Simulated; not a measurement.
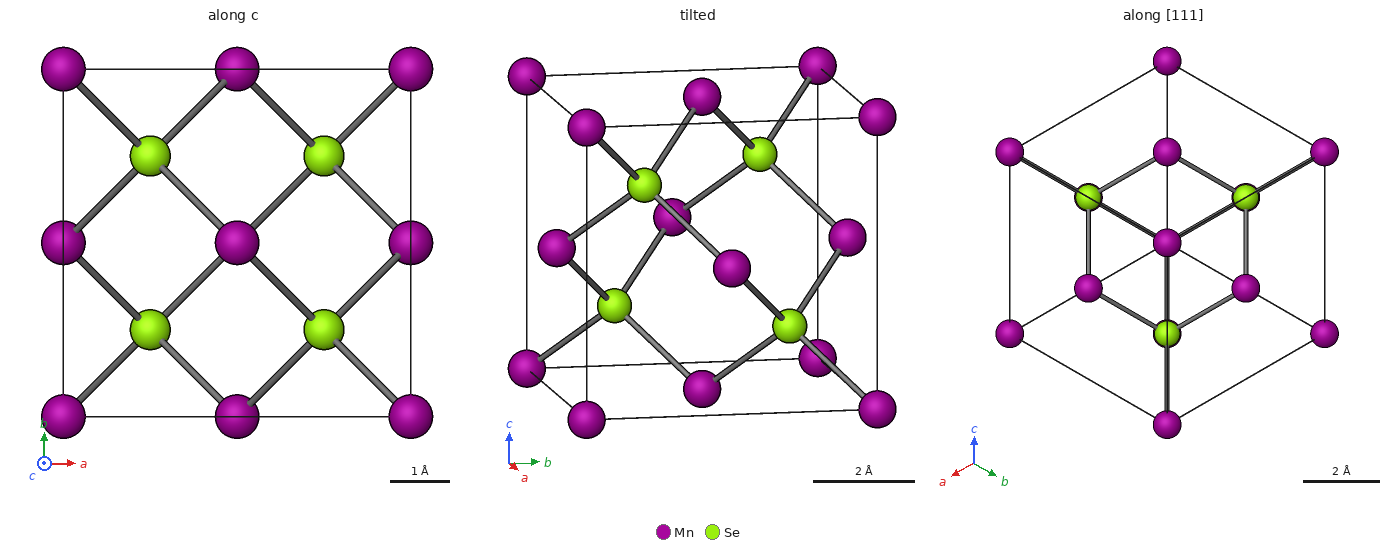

View along the c axis, slightly off an axis and along [111], drawn as a ball-and-stick model. The frame is the conventional unit cell; atoms at its boundary are shown with their periodic copies. Cell: a = 5.922 Å, b = 5.922 Å, c = 5.922 Å, α = 90.00°, β = 90.00°, γ = 90.00°.

- The material is MnSe.
- Space group F-43m (No. 216), lattice face-centred cubic.
- In terms of structure types, this is zinc blende (sphalerite type).
- Content of the cell: 4 Mn, 4 Se (Z = 4).
- The coordination shell of Mn holds four Se in a tetrahedral arrangement at about 2.6 Å. About every Se there are four Mn in a tetrahedral arrangement at about 2.6 Å.
- The bonds build a three-dimensional framework.

Source of the structure: a structure as deposited in the Crystallography Open Database. Earlier steps of the study, as a rule a relaxation of our own, may have changed the cell and positions, so they can lie some per cent off the listed ones. It went into a calculation with the program.

Time and hardware: a run of the calculation behind this (4 atoms in its input, 2 SCF iterations) needed 3.8 min on one thread of Arm Neoverse V1, with a peak memory of 0.81 GiB. The host was shared with other jobs. The program was a development build.
